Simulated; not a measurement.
# Al interstitial in AlP: how the atoms around it move

An Al interstitial in AlP, a crystal with space group F4̄3m: charge state +2, in a supercell of 55 atoms whose total spin moment was set to 1 μB. The atoms were relaxed with r²SCAN.

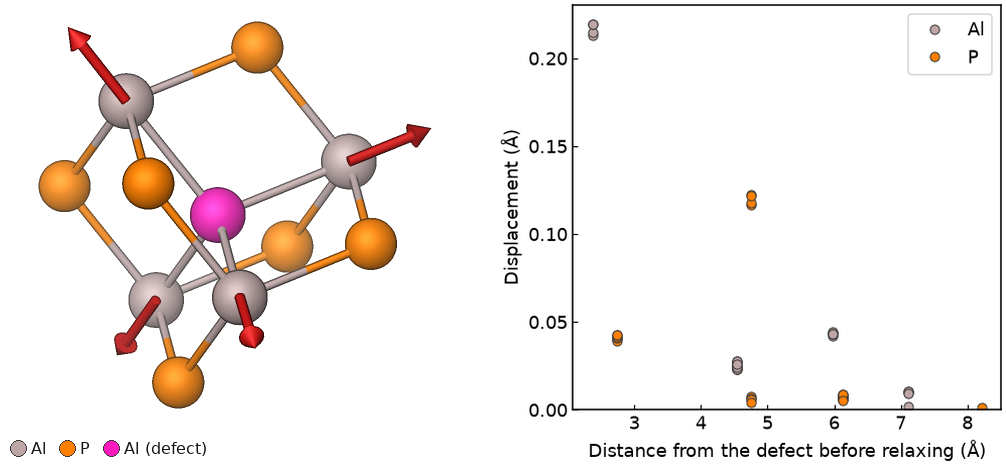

Left: the surroundings of the defect before relaxing, with arrows 7 times as long as the displacements. Right: how far each other atom moves.

The nearest neighbours of the Al atom are four Al. Their distance from it grows from 2.37 to 2.59 Å on average. Six P from farther out come as near as that, 2.69–2.71 Å away. The largest displacement of another atom is 0.22 Å; beyond 5.8 Å, half the shortest distance between a defect and its periodic image, no atom moves by more than 0.05 Å.

Measured cost: 8 min on 4 threads of Arm Neoverse V2, shared host (relaxation of atoms, r2SCAN, spin-polarised, Al28P27, 55 atoms, charge +2, k-mesh 2×2×2, cutoff 500 eV).
